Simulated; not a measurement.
# H_i (4-fold void) in YPO4 (I4_1/amd), charge +1, part 2 of 2

How does the lattice of YPO4 (I4_1/amd) respond to H_i (4-fold void) at charge +1, and which states lie at the filling edge? The model is a cell of 48 host atoms with 1 H put in.

Plane-wave PAW DFT, LDA; relaxation and single points of a defect supercell at fixed charge in a uniform background.

So far: The starting structure; Relaxation, LDA.

**2. Relaxation, LDA (continued)**

Level of this step: plane-wave PAW DFT, LDA; relaxation of all atoms of a defect supercell at fixed charge in a uniform background.

Relaxation path:

```
step  energy less that of the first step (eV)  largest force component (eV/Å)
   1                                   0.0000                          4.7176
   2                                  -2.0603                          2.8956
   3                                  -3.2902                          1.5661
   4                                  -4.0054                          1.2083
   5                                  -4.3770                          0.8820
   6                                  -4.5547                          0.5183
   7                                  -4.6114                          0.3116
   8                                  -4.6195                          0.2317
   9                                  -4.6188                          0.3341
  10                                  -4.6221                          0.0756
  11                                  -4.6227                          0.0184
  12                                  -4.6228                          0.0123
  13                                  -4.6228                          0.0032
```

Relaxation step 9 was tried and not accepted.

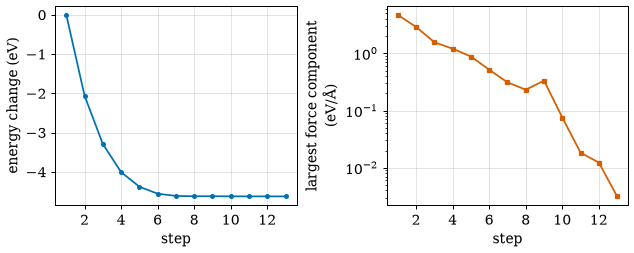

Energy and largest force along the relaxation.

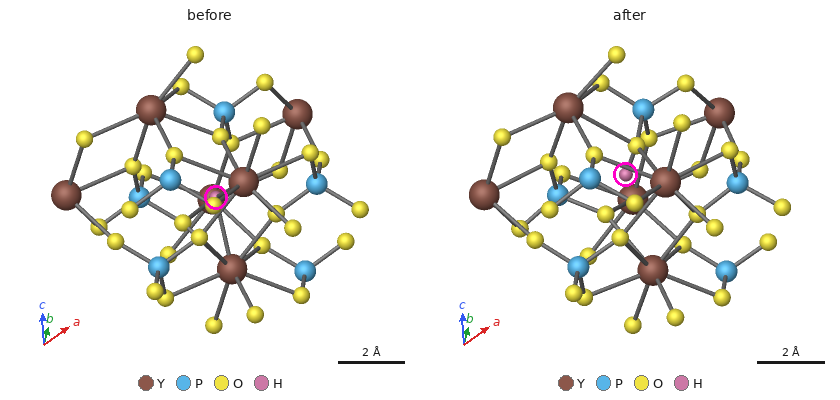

Before and after: the atoms that start within 5 Å of the centre. H49, which moves most, is ringed if it is among them.

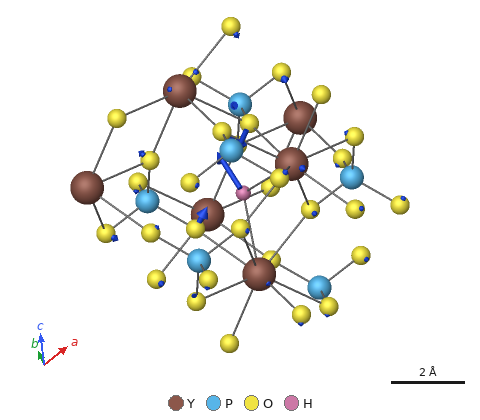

Displacements in the relaxation from the typed sites near the centre, exaggerated, the mean shift taken out; the longest in the cell stands for 0.80 Å.

The atoms that moved most (Å, from the sites as typed, ahead of the random displacement, the mean shift of all atoms taken out):

```
atom      dx      dy      dz  length
 H49   0.757   0.244  -0.027   0.795
 O28   0.002  -0.428   0.096   0.438
 O35  -0.001   0.308  -0.035   0.310
 O44   0.192  -0.035   0.066   0.206
 O37  -0.131  -0.035  -0.049   0.144
 P12   0.096  -0.066   0.067   0.134
 O31   0.116   0.012  -0.039   0.123
 O18  -0.117   0.012   0.029   0.121
```

The largest force component ends at 0.0032 eV/Å, within the tolerance of 0.01 eV/Å. The energy fell by 4.62 eV, counted from the randomly displaced start.

Neighbours of H49 at the end:

| atom | distance (Å) |
| --- | --- |
| O28 | 1.042 |
| O35 | 1.655 |
| P12 | 2.150 |
| O31 | 2.350 |
| O44 | 2.355 |
| P15 | 2.441 |
| O17 | 2.522 |
| O40 | 2.591 |

Among the atoms that came to bonding distance: O28–H49 1.04 Å (from 1.92).

**3. Levels and charges at this geometry**

This run also reports how far each state near the gap is spread.

Input file qp1.point/input.yaml:

```yaml
crystal:
  checkpoint: "../qp1.relax_smeared.run"
  host: checkpoint
total_charge: 1
basis:
  ecutwfc: 700
  xc_grid: 2
hamiltonian:
  xc: lda
kpoints:
  mp_grid: { grid: [1, 1, 1] }
scf:
  occupations: { method: fermi_dirac, width: 0.01 }
  max_iter: 100
output:
  forces: true
  eigenvalues: true
  charged_corrections:
    epsilon: [3.21, 3.21, 3.63]
    static_epsilon: [8.66, 8.66, 9.87]
    defect_position: [0.839241, 0.285759, 0.910759]
  eigenstates: { localisation: true }
  populations: true
  band_densities: [{ bands: [v1, v1] }, { bands: [c1, c1] }]
  write_density: true
  write_potential: true
  volumetric_format: npy
  elf: true
checkpoint:
  write: "../qp1.point.run"
  compress: false
  write_wavefunctions: false
  write_every: 100000
```

The run is started by

```bash
> dft run input.yaml --threads 4 --pin off --max-ram 7536MiB --backend cpu --events-out ev --progress --plain --runs-dir out
```

Numbers of over 12 decimals in the logs are rounded to 6 here.

The log of the run:

```text
[...]
crystal.checkpoint: the structure is that of <dir>, a `relax` run, at its step 13: its result, under lda at a charge of 1 e; 49 atoms read, 0 with a starting moment; no density is read with it (checkpoint.read); crystal.structure_sha256 for this input is
[...]
Crystal: 49 atoms, lattice volume = 553.251 Å³
Basis set: ecut = 700 eV, 23257 PW (Γ), exchange–correlation on 160×160×180 points (8 copies of the dense FFT grid, shifted against one another)
Bands: 209, of which v1, the nominal top of the filled ones, is band 160 counted from 1 (159 counted from 0)
Symmetry: 1 space group operations
[...]
k-points: 1
[...]
SCF iter   1: F=—  HF=-53636.465959 eV  |F-HF|=—  |Δ(HF+E_count)|=         —  Δρ=1.21e-2  dr2=7.24e-1  ethr=1.77e-3  ⟨swp⟩=8.0  Hψ=1122  notcnv=0  defer=13
[...]
SCF iter   9: F=-53636.249958 eV  HF=-53636.249958 eV  |F-HF|=8.08e-10  |Δ(HF+E_count)|=   2.08e-8  Δρ=1.11e-6  dr2=7.13e-9  ethr=3.13e-11  ⟨swp⟩=22.0  Hψ=1963  notcnv=0
SCF 1 converged in 9 iterations: F = -53636.249958 eV  dr2 = 7.13e-9
[...]
SCF converged after 9 iterations
Free energy (F): -53636.249958 eV
[...]
Internal energy: -53636.249958 eV  (E = F + TS)
E sigma→0 (E₀):  -53636.249958 eV
Fermi energy:    9.854940 eV
[...]
--- Forces (eV/Å), atoms counted from 1 ---
  atom   1  Y      0.00063186    -0.00153461    -0.00041524
  atom   2  Y     -0.00146487     0.00095760     0.00010355
  [... 5 atoms left out ...]
  atom   8  Y     -0.00261055    -0.00046526    -0.00148893
  [... 3 atoms left out ...]
  atom  12  P     -0.00062459    -0.00026583    -0.00034442
  [... 2 atoms left out ...]
  atom  15  P     -0.00049245    -0.00160434     0.00017974
  [... 1 atom left out ...]
  atom  17  O     -0.00130076    -0.00053324     0.00106554
  [... 10 atoms left out ...]
  atom  28  O     -0.00148248    -0.00239202     0.00089622
  [... 2 atoms left out ...]
  atom  31  O     -0.00008316     0.00044298     0.00054031
  [... 3 atoms left out ...]
  atom  35  O      0.00121336     0.00283536     0.00046863
  [... 4 atoms left out ...]
  atom  40  O      0.00018913    -0.00119936     0.00038981
  [... 8 atoms left out ...]
  atom  49  H     -0.00024918     0.00269709    -0.00019553
  max |Σ_I F_I| component: 2.96e-5 eV/Å
[...]
F Makov-Payne    = n/a  (the rows are of the electrons' constant alone; dft place-levels tells what screens the charge)
[...]
--- Band table (eV) ---
[...]
--- Löwdin populations: 49 sites ---
  site symbol       q [e]
     0      Y      9.8343
     1      Y      9.8290
  [... 5 atoms left out ...]
     7      Y      9.8404
  [... 3 atoms left out ...]
    11      P      2.8467
  [... 2 atoms left out ...]
    14      P      2.8594
  [... 1 atom left out ...]
    16      O      6.7127
  [... 10 atoms left out ...]
    27      O      6.6251
  [... 2 atoms left out ...]
    30      O      6.7064
  [... 3 atoms left out ...]
    34      O      6.7157
  [... 4 atoms left out ...]
    39      O      6.7127
  [... 8 atoms left out ...]
    48      H      0.6110
  spilling = 0.011097 (of n_electrons = 320.000000)
--- Band densities, each state counted as filled ---
  window                                       electrons  max residual (eV)  cut levels
  bands: [v1, v1]                               2.000000             2.3e-9           0
  bands: [c1, c1]                               2.000000             2.4e-4           0
```

It took 8.4 s on 4 threads of Intel Xeon Platinum 8375C at 2.90GHz (Ice Lake), shared host; peak memory 1.3 GiB.

From eigenstates.tsv, first k-point; energies on the run's zero. The participation number counts the atoms that a state is spread over, of 49; bands count from 0.

```
spin  band  energy (eV)  occupation  participation  largest share on  share
both   154        6.363        2.00           18.7               O41   0.10
both   155        6.381        2.00           21.1               O27   0.09
both   156        6.408        2.00           15.8               O33   0.13
both   157        6.458        2.00           11.2               O36   0.12
both   158        6.527        2.00           10.9               O40   0.12
both   159        6.830        2.00           27.9               O48   0.05
both   160       12.880        0.00           29.0                Y7   0.11
both   161       13.016        0.00           16.4                Y7   0.18
both   162       13.069        0.00           15.5                Y4   0.19
both   163       13.100        0.00           12.2                Y1   0.24
both   164       13.198        0.00           10.1                Y8   0.26
```

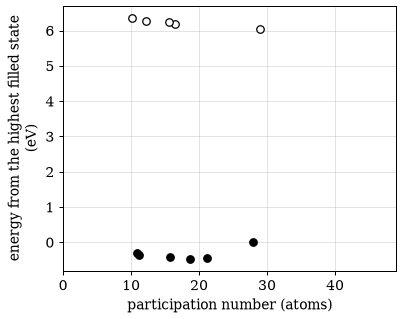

States next to the filling edge at the first k-point: energy against spread. Filled marks are occupied, open marks empty.

Under LDA at the zone centre alone, the highest filled state is spread over 28 of 49 atoms, and the lowest empty one, 6.05 eV above it, is spread over 29 of 49 atoms.

Valence electrons by atom (Löwdin), nearest atoms first, with the excess over far atoms of the same element, which can also hold differences between inequivalent host sites (the log counts sites from 0):

```csv
atom,distance from the centre (Å),electrons,excess
H49,0.80,0.611,-
O28,1.54,6.625,-0.074
O35,1.66,6.716,0.016
O17,1.94,6.713,0.013
O40,1.95,6.713,0.013
Y8,2.33,9.840,0.009
Y1,2.38,9.834,0.003
P15,2.78,2.859,0.012
```

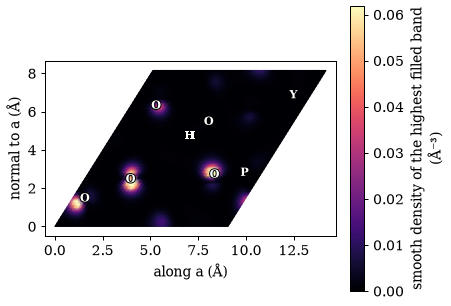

Smooth density of the highest filled band in the ac plane at fractional y = 0.286, through the centre, with atoms of Y and P and O and H within 0.45 Å of it.

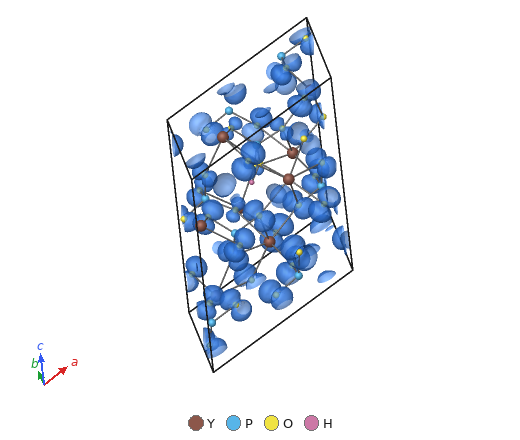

Surface of smooth density of the highest filled band = 0.012 Å⁻³, which holds about 70 % of the integral of its size. H lies hidden behind other atoms in this view.

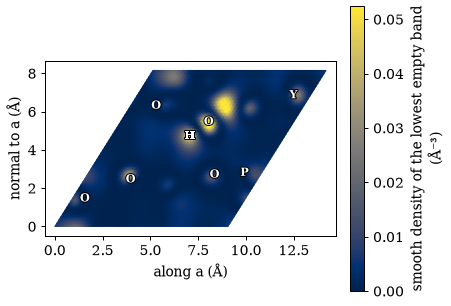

Smooth density of the lowest empty band in the ac plane at fractional y = 0.286, through the centre, with atoms of Y and P and O and H within 0.45 Å of it.

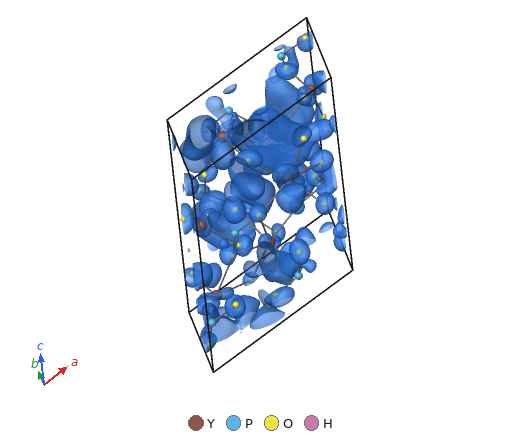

Surface of smooth density of the lowest empty band = 0.0051 Å⁻³, which holds about 70 % of the integral of its size. H lies hidden behind other atoms in this view.

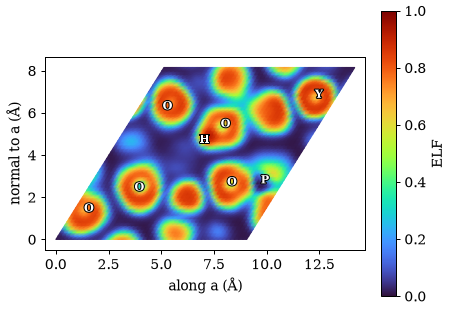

ELF in the ac plane at fractional y = 0.286, through the centre, with atoms of Y and P and O and H within 0.45 Å of it. It is the smooth field of the valence electrons, not physical close to the nuclei.

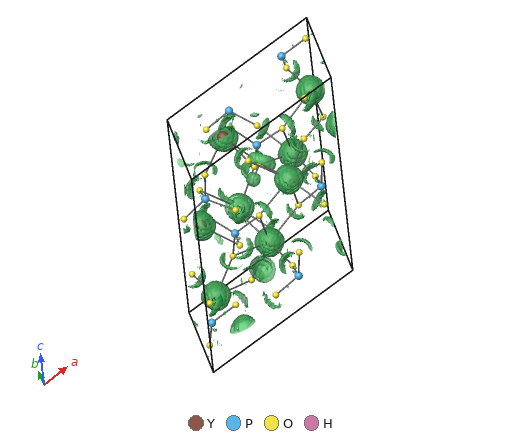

Surface of ELF = 0.85. H lies hidden behind other atoms in this view.

From the caveats of place-levels on the LDA run of this state at the zone centre alone, each cut to its opening words:

- charge +1: it parts from the run at its places by a charge that spreads by about 2.6 Å along one vector (1.3 Å or more is wide), by its potential at epsilon [3.21, 3.21, [...]
- charge +1: its only k-point is the zone centre, where a defect's energies can be off by tenths of an eV or more
- charge +1: its alignment with the host at atomic sites is doubtful: the mean over the far sites moves by -0.1113 eV from their farther parts to their nearer, more than [...]
- charge +1: its displacements don't fall off away from the defect: farther atoms stand 0.034 Å off the host's places

**4. What came out**

```json
{
 "charge": "+1",
 "total moment": "none, the run has no spin polarisation",
 "energy gained in the first finished relaxation of this state as set up": "4.62 eV, from the start as set up",
 "largest displacement from the places given at the start": "0.80 Å",
 "neighbours of H49": "O 1.04, O 1.65, P 2.15, O 2.35, O 2.35, P 2.44 Å",
 "highest filled state at the first k-point": "spread over 28 of 49 atoms",
 "lowest empty state at the first k-point": "6.05 eV above it, spread over 29 of 49 atoms"
}
```

**Reading.** At charge +1 the cell relaxes by 4.62 eV from its start (a figure that depends in part on that start) in its first finished relaxation; after the last one (LDA) atoms stand up to 0.80 Å from the places given at the start; at the first k-point the highest filled state is spread over 28 of 49 atoms and the lowest empty one lies 6.05 eV above it. place-levels (LDA) holds charge +1 at 0 μB. The energy fell by 4.623 eV from the randomly displaced start; against the sites as typed, H49 ends farthest off, by 0.80 Å, once the mean shift is taken out. H49 ends 0.80 Å from where it was put, so the defect's name tells the start alone. Against a neutral run at the same places, place-levels reads the difference in charge as wide (2.56 Å where it is widest against the cell, wide from 1.30 Å); the carrier so read can be that of either run. What this leaves open: sampling at the zone centre alone can move energies of charged and open-shell states by tenths of an eV or more in cells of this size; LDA makes the gap too small and tends to spread out bound carriers.

[Logs are printed without paths, hosts, clocks, repeated set-up lines and the standing remarks that a program may print on its own settings, such as how far it seeks lower states.]

[Hosts, paths, dates, database ids (printed as entryN), source tags and the programs' standing remarks are cut or masked in the printed files.]

[A defect's name tells the site on which it was built; relaxed atoms can leave that site.]

[For some hosts the program warned that the k-mesh of the response run may be too coarse for force constants and the static dielectric constant; such warnings are not shown here.]
